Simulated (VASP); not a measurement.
**La2O3: structure and properties in VASP**

How well does rev-vdW-DF2 reproduce what experiment finds for La2O3? The cell is relaxed first, and properties follow on it. The steps: relaxing cell and atoms (rev-vdW-DF2), single point with fields (rev-vdW-DF2), bands along the symmetry lines (rev-vdW-DF2), density of states (rev-vdW-DF2), core levels (rev-vdW-DF2), vibrations at Γ (rev-vdW-DF2), volume scan with rev-vdW-DF2, fit for rev-vdW-DF2 and total energy, forces and stress (rev-vdW-DF2), changed input. The start is a computed cell from the Materials Project.

Method: rev-vdW-DF2; plane waves and PAW (La, O), in VASP 6.6.1.

The experiments to compare with:

For La2O3, P-3m1 lanthanum oxide (commercial precursor powder), “Electronic Percolation Threshold of Self-Standing Ag-LaCoO3 Porous Electrodes for Practical Applications” (2019, pmc:6696329) gives, by powder XRD: lattice constant a 0.3937 nm [mixed-phase precursor powder, partly converted to La(OH)3; paper miscalls the phase …]; lattice constant c 0.6132 nm [mixed-phase precursor powder, partly converted to La(OH)3; paper miscalls the phase …].

## (1) Starting point

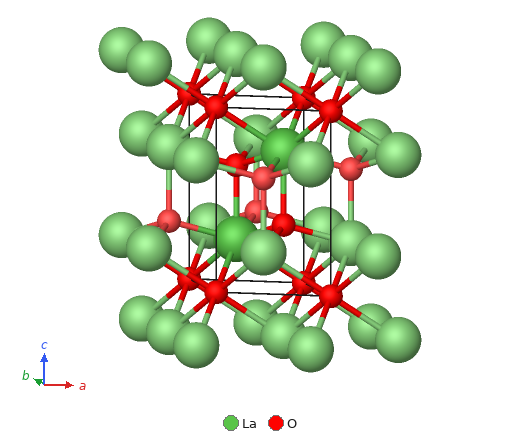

Start, viewed slightly off an axis; lanthanum green, oxygen red. Some periodic images of atoms are drawn too.

## (2) Relaxing cell and atoms (rev-vdW-DF2)

The start need not lie at this functional's minimum. ISIF = 3 frees volume, shape and positions, and EDIFFG sets the threshold on forces and stress at which the search stops. rev-vdW-DF2 revises the exchange of vdW-DF2 for solids. LUSE_VDW switches on a nonlocal correlation term for dispersion.

The input, INCAR:

```
SYSTEM = La2O3
PREC = Accurate
ENCUT = 520
EDIFF = 1E-06
NELM = 100
ISMEAR = 0
SIGMA = 0.05
LREAL = .FALSE.
ALGO = Normal
GGA = MK
AGGAC = 0
LUSE_VDW = .TRUE.
PARAM1 = 0.1234
PARAM2 = 0.711357
ZAB_VDW = -1.8867
LASPH = .TRUE.
NBANDS = 26
LORBIT = 11
LWAVE = .FALSE.
LCHARG = .FALSE.
KPAR = 4
IBRION = 2
NSW = 60
ISIF = 3
EDIFFG = -0.01
```

The input, POSCAR:

```
La2O3
1.0
    3.9307778780      0.0000000000      0.0000000000
   -1.9653889390      3.4041534990      0.0000000000
    0.0000000000      0.0000000000      6.1119535200
La O
2 3
Direct
    0.6666666700      0.3333333300      0.7537643200
    0.3333333300      0.6666666700      0.2462356800
    0.6666666700      0.3333333300      0.3541093500
    0.3333333300      0.6666666700      0.6458906500
    0.0000000000      0.0000000000      0.0000000000
```

The input, KPOINTS:

```
Automatic mesh
0
Gamma
7 7 4
0 0 0
```

PAW data sets: La and O (PBE family, release 64).

Started as:

```
> mpirun -np 4 vasp_std
```

The log of the run:

```text
[banner, memory and clock lines left out]
running    4 mpi-ranks, on    1 nodes
 distrk:  each k-point on    1 cores,    4 groups
 distr:  one band on    1 cores,    1 groups

 POSCAR found type information on POSCAR LaO
 POSCAR found :  2 types and       5 ions
|                                                                             |
|               ----> ADVICE to this user running VASP <----                  |
|                                                                             |
|     You have switched on vdW-DFT.                                           |
|     This routine was written and supplied by Jiri Klimes. We recommend      |
|     that you carefully read and cite the following publications:            |
|       J. Klimes, D.R. Bowler, A. Michelides                                 |
|          J. Phys.: Cond Matt. 22 022201 (2010)                              |
|       J. Klimes, D.R. Bowler, A. Michelides                                 |
|          Phys. Rev. B. 83, 195131 (2011)                                    |
|     and references therein.                                                 |
|                                                                             |

|                                                                             |
|               ----> ADVICE to this user running VASP <----                  |
|                                                                             |
|     You enforced a specific xc type in the INCAR file but a different       |
|     [... a line on the potential file left out ...]
|     I HOPE YOU KNOW WHAT YOU ARE DOING!                                     |
|                                                                             |

 LDA part: xc-table for (Slater+PW92), standard interpolation
 POSCAR, INCAR and KPOINTS ok, starting setup
 FFT: planning ... GRIDC
 FFT: planning ... GRID_SOFT
 FFT: planning ... GRID
 WAVECAR not read
 entering main loop
       N       E                     dE             d eps       ncg     rms          rms(c)
DAV:   1     0.485604552628E+03    0.48560E+03   -0.15623E+04  1496   0.234E+03
DAV:   2     0.940529693695E+02   -0.39155E+03   -0.38095E+03  2072   0.381E+02
DAV:   3    -0.229449478893E+02   -0.11700E+03   -0.11439E+03  2490   0.203E+02
DAV:   4    -0.391544095378E+02   -0.16209E+02   -0.16186E+02  2488   0.814E+01
DAV:   5    -0.401648531106E+02   -0.10104E+01   -0.10099E+01  2480   0.234E+01    0.150E+01
DAV:   6    -0.344498232299E+02    0.57150E+01   -0.51597E+01  2328   0.409E+01    0.763E+00
DAV:   7    -0.343925864128E+02    0.57237E-01   -0.56591E+00  2832   0.231E+01    0.350E+00
DAV:   8    -0.343622853896E+02    0.30301E-01   -0.52575E-01  2536   0.592E+00    0.127E+00
DAV:   9    -0.343502414951E+02    0.12044E-01   -0.82150E-02  2624   0.233E+00    0.364E-01
DAV:  10    -0.343514554902E+02   -0.12140E-02   -0.29546E-02  2464   0.111E+00    0.182E-01
DAV:  11    -0.343518514432E+02   -0.39595E-03   -0.90654E-03  2584   0.722E-01    0.125E-01
DAV:  12    -0.343518739542E+02   -0.22511E-04   -0.21355E-03  2624   0.315E-01    0.619E-02
DAV:  13    -0.343518413032E+02    0.32651E-04   -0.98438E-04  2488   0.204E-01    0.156E-02
DAV:  14    -0.343518423207E+02   -0.10175E-05   -0.93250E-05  2528   0.879E-02    0.527E-03
DAV:  15    -0.343518418924E+02    0.42830E-06   -0.79011E-06  2168   0.265E-02
   1 F= -.34351842E+02 E0= -.34351842E+02  d E =-.343518E+02
 curvature:   0.00 expect dE= 0.000E+00 dE for cont linesearch  0.000E+00
 trial: gam= 0.00000 g(F)=  0.403E-03 g(S)=  0.880E-03 ort = 0.000E+00 (trialstep = 0.100E+01)
 search vector abs. value=  0.128E-02
 bond charge predicted
       N       E                     dE             d eps       ncg     rms          rms(c)
DAV:   1    -0.343571574070E+02   -0.53151E-02   -0.21782E-01  2096   0.382E+00    0.527E-01
DAV:   2    -0.343531270708E+02    0.40303E-02   -0.36588E-02  2592   0.175E+00    0.159E-01
DAV:   3    -0.343523240958E+02    0.80297E-03   -0.29578E-03  2304   0.615E-01    0.631E-02
DAV:   4    -0.343522161561E+02    0.10794E-03   -0.91318E-04  2584   0.300E-01    0.174E-02
DAV:   5    -0.343522276582E+02   -0.11502E-04   -0.13446E-04  2536   0.882E-02    0.118E-02
DAV:   6    -0.343522317499E+02   -0.40917E-05   -0.22472E-05  2616   0.369E-02    0.825E-03
DAV:   7    -0.343522329698E+02   -0.12199E-05   -0.10049E-05  2320   0.359E-02    0.340E-03
DAV:   8    -0.343522326979E+02    0.27185E-06   -0.27370E-06  1576   0.172E-02
   2 F= -.34352233E+02 E0= -.34352233E+02  d E =-.390805E-03
[...]
3 F= -.34352297E+02 E0= -.34352297E+02  d E =-.454892E-03
[...]
4 F= -.34352411E+02 E0= -.34352411E+02  d E =-.113862E-03
[...]
5 F= -.34352416E+02 E0= -.34352416E+02  d E =-.119486E-03
[...]
6 F= -.34352445E+02 E0= -.34352445E+02  d E =-.286838E-04
 ZBRENT: can't locate minimum, use default step
 trial-energy change:   -0.000029  1 .order   -0.000028   -0.000030   -0.000026
 step:   3.6393(harm=  6.9874)  dis= 0.00257  next Energy=   -34.352531 (dE=-0.114E-03)
 bond charge predicted
       N       E                     dE             d eps       ncg     rms          rms(c)
DAV:   1    -0.343523514436E+02    0.93351E-04   -0.53441E-02  1998   0.264E+00    0.888E-02
DAV:   2    -0.343525535452E+02   -0.20210E-03   -0.39515E-03  2562   0.672E-01    0.503E-02
DAV:   3    -0.343524916501E+02    0.61895E-04   -0.17912E-04  2822   0.145E-01    0.208E-02
DAV:   4    -0.343524828284E+02    0.88217E-05   -0.47478E-05  2904   0.695E-02    0.739E-03
DAV:   5    -0.343524827867E+02    0.41656E-07   -0.62445E-06  2008   0.190E-02
   7 F= -.34352483E+02 E0= -.34352483E+02  d E =-.665170E-04
 curvature:  -2.80 expect dE=-0.588E-04 dE for cont linesearch -0.778E-08
 trial: gam= 0.72643 g(F)=  0.125E-06 g(S)=  0.209E-04 ort =-0.324E-06 (trialstep = 0.136E+01)
 search vector abs. value=  0.404E-04
 reached required accuracy - stopping structural energy minimisation
```

Wall time 7.4 min (4 MPI ranks of Intel Xeon Platinum 8559C (Emerald Rapids), shared host); peak memory 1.9 GiB.

Lines that name or quote the potential files are left out of all logs, and their timing lines are given in words.

From OUTCAR (step 2):

```text
ion  position               nearest neighbor table
   1  0.667  0.333  0.754-   4 2.36   4 2.36   4 2.36   3 2.44   5 2.72   5 2.72   5 2.72
   2  0.333  0.667  0.246-   3 2.36   3 2.36   3 2.36   4 2.44   5 2.72   5 2.72   5 2.72
   3  0.667  0.333  0.354-   2 2.36   2 2.36   2 2.36   1 2.44
   4  0.333  0.667  0.646-   1 2.36   1 2.36   1 2.36   2 2.44
   5  0.000  0.000  0.000-   1 2.72   2 2.72   1 2.72   2 2.72   1 2.72   2 2.72

  LATTYP: Found a hexagonal cell.
 ALAT       =     3.9307778780
 C/A-ratio  =     1.5548966921

 Subroutine GETGRP returns: Found 12 space group operations
 (whereof 12 operations were pure point group operations)

The static configuration has the point symmetry D_3d.

 Found     28 irreducible k-points:

   k-points           NKPTS =     28   k-points in BZ     NKDIM =     28   number of bands    NBANDS=     26

   dimension x,y,z NGX =    30 NGY =   30 NGZ =   48
   dimension x,y,z NGXF=    60 NGYF=   60 NGZF=   96

   ENCUT  =  520.0 eV  38.22 Ry    6.18 a.u.   7.31  7.31 11.36*2*pi/ulx,y,z

   NELECT =      40.0000    total number of electrons

 k-points in reciprocal lattice and weights: Automatic mesh
   0.00000000  0.00000000  0.00000000       0.005
   0.14285714  0.00000000  0.00000000       0.031
   0.28571429  0.00000000  0.00000000       0.031
   0.42857143  0.00000000  0.00000000       0.031
   0.14285714  0.14285714  0.00000000       0.031
   0.28571429  0.14285714  0.00000000       0.061
   0.42857143  0.14285714  0.00000000       0.031
   0.28571429  0.28571429  0.00000000       0.031
   0.00000000  0.00000000  0.25000000       0.010
[...]
0.42857143  0.14285714  0.50000000       0.031
   0.28571429  0.28571429  0.50000000       0.031

 average (electrostatic) potential at core
       1 -94.7524       2 -94.7524       3 -67.1395       4 -67.1395       5 -66.6691

 E-fermi :   6.0677

 k-point     1 :       0.0000    0.0000    0.0000
  band No.  band energies     occupation
    ...
     16       3.8232      2.00000
     17       4.2072      2.00000
     18       5.4844      2.00000
     19       5.4844      2.00000
     20       5.7565      2.00000
     21      10.1014      0.00000
     22      10.4589      0.00000
     23      10.4589      0.00000
     24      11.0413      0.00000
     25      11.2254      0.00000
    ...

 k-point     2 :       0.1429    0.0000    0.0000
  band No.  band energies     occupation
    ...
     16       3.9018      2.00000
     17       4.6847      2.00000
     18       5.2048      2.00000
     19       5.4734      2.00000
     20       5.6890      2.00000
     21      10.2381      0.00000
     22      10.4700      0.00000
     23      10.5975      0.00000
     24      11.0747      0.00000
     25      11.1818      0.00000
    ...

 k-point     3 :       0.2857    0.0000    0.0000
  band No.  band energies     occupation
    ...
     16       4.4285      2.00000
     17       4.8715      2.00000
     18       5.0330      2.00000
     19       5.5133      2.00000
     20       5.6327      2.00000
     21       9.9716      0.00000
     22      10.5386      0.00000
     23      10.8703      0.00000
     24      11.1123      0.00000
     25      11.1336      0.00000
    ...

Total vdW correction in eV:      6.0189418

  Total        0.0304670      0.0304670      0.0174597      0.0000000     -0.0000000     -0.0000000
  in kB        0.5992793      0.5992793      0.3434274      0.0000000     -0.0000000     -0.0000000
  external PRESSURE =       0.5139954 kB  Pullay stress =       0.0000000 kB

  energy-cutoff  :      520.00
  volume of cell :       81.45
      direct lattice vectors                 reciprocal lattice vectors
     3.928047378 -0.000000000 -0.000000000     0.254579414  0.146981493  0.000000000
    -1.964023689  3.401788816 -0.000000000     0.000000000  0.293962987  0.000000000
    -0.000000000 -0.000000000  6.095753164     0.000000000  0.000000000  0.164048637

 POSITION                                       TOTAL-FORCE (eV/Angst)
 -----------------------------------------------------------------------------------
      1.96402      1.13393      4.59998         0.000000     -0.000000      0.001133
     -0.00000      2.26786      1.49577         0.000000      0.000000     -0.001133
      1.96402      1.13393      2.15594         0.000000     -0.000000     -0.000125
     -0.00000      2.26786      3.93981        -0.000000      0.000000      0.000125
      0.00000     -0.00000     -0.00000        -0.000000     -0.000000      0.000000
 -----------------------------------------------------------------------------------
    total drift:                               -0.000000      0.000000     -0.000000

  FREE ENERGIE OF THE ION-ELECTRON SYSTEM (eV)
  ---------------------------------------------------
  free  energy   TOTEN  =       -34.3524827867 eV

  energy  without entropy=      -34.3524827867  energy(sigma->0) =      -34.35248279

Total vdW correction in eV:      6.0188484

 reached required accuracy - stopping structural energy minimisation

 total charge
# of ion       s       p       d       f       tot
--------------------------------------------------
    1        2.010   5.694   0.640   0.244   8.588
    2        2.010   5.694   0.640   0.244   8.588
    3        1.564   3.463   0.000   0.000   5.027
    4        1.564   3.463   0.000   0.000   5.027
    5        1.550   3.380   0.000   0.000   4.930
--------------------------------------------------
tot          8.699  21.693   1.280   0.488  32.160

[... 3 further parts left out ...]
```

CONTCAR:

```
La2O3
   1.00000000000000
     3.9280473775385705   -0.0000000000000000   -0.0000000000000000
    -1.9640236887692852    3.4017888162353191   -0.0000000000000000
    -0.0000000000000000   -0.0000000000000000    6.0957531635221827
  La              O
     2     3
Direct
     0.6666666699999979    0.3333333300000021    0.7546212379126270
     0.3333333300000021    0.6666666699999979    0.2453787620873729
     0.6666666699999979    0.3333333300000021    0.3536788705721566
     0.3333333300000021    0.6666666699999979    0.6463211294278434
     0.0000000000000000    0.0000000000000000    0.0000000000000000
```

The gap is read on the k-mesh alone, so it is an upper bound where the band edges lie off the mesh. The PAW data sets were made with PBE, which is usual practice but a small mismatch for other functionals. The run keeps the 12 symmetry operations of its start, so it cannot find a distortion of lower symmetry.

Step by step:

```tsv
step	energy less that of the first step (eV)	largest force (eV/Å)	pressure (GPa)	volume (Å³)
1	0.0000	0.0646	-0.34	81.78
2	-0.0004	0.0382	0.27	81.37
3	-0.0005	0.0457	0.10	81.49
4	-0.0006	0.0166	-0.05	81.51
5	-0.0006	0.0143	-0.02	81.51
6	-0.0006	0.0108	0.00	81.50
7	-0.0006	0.0011	0.05	81.45
```

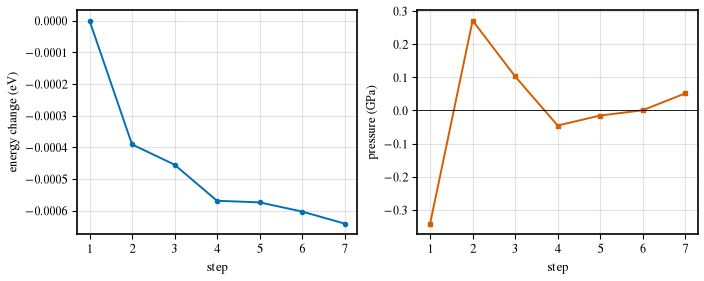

Energy and pressure along the relaxation.

```tsv
conventional cell, symmetrised	before	after	change
a (Å)	3.931	3.928	-0.1 %
b (Å)	3.931	3.928	-0.1 %
c (Å)	6.112	6.096	-0.3 %
volume (Å³/atom)	16.36	16.29	-0.4 %
```

The relaxed structure:

```cif
data_structure
_symmetry_space_group_name_H-M 'P 1'
_symmetry_Int_Tables_number 1
_cell_length_a 3.9280
_cell_length_b 3.9280
_cell_length_c 6.0958
_cell_angle_alpha 90.000
_cell_angle_beta 90.000
_cell_angle_gamma 120.000
_cell_volume 81.45
loop_
_atom_site_label
_atom_site_type_symbol
_atom_site_fract_x
_atom_site_fract_y
_atom_site_fract_z
_atom_site_occupancy
La1 La 0.66667 0.33333 0.75462 1
La2 La 0.33333 0.66667 0.24538 1
O3 O 0.66667 0.33333 0.35368 1
O4 O 0.33333 0.66667 0.64632 1
O5 O 0.00000 0.00000 0.00000 1
```

Numbers from this step:

```
electrons                       : 40
bands                           : 26
irreducible k-points            : 28
symmetry operations             : 12
free energy (TOTEN)             : -34.35 eV
Fermi energy                    : 6.068 eV
pressure                        : 0.05140 GPa
metallic                        : no
valence top at k                : 0.4286, 0, 0.5
conduction bottom at k          : 0.2857, 0.2857, 0
least direct gap at k           : 0.2857, 0.2857, 0
SCF cycles over all ionic steps : 48
gap on the k-mesh               : 3.882 eV
least direct gap on the k-mesh  : 4.036 eV
```

It ends with a largest force of 0.001 eV/Å and a pressure of 0.05 GPa.

[end of part 1 of 6]

[Lines on the potential files, build, host, timing and source positions are cut from VASP's logs without a mark.]

[Logs are printed without paths, hosts, clocks, repeated set-up lines and the standing remarks that a program may print on its own settings, such as how far it seeks lower states.]

[Hosts, paths, dates, database ids (printed as entryN), source tags and the programs' standing remarks are cut or masked in the printed files.]

[A measured line is paired with the nearest computed mode of its activity, which favours agreement.]

[In band tables of VASP the shares of atoms and orbitals are scaled to a sum of 1 inside the atoms' spheres.]
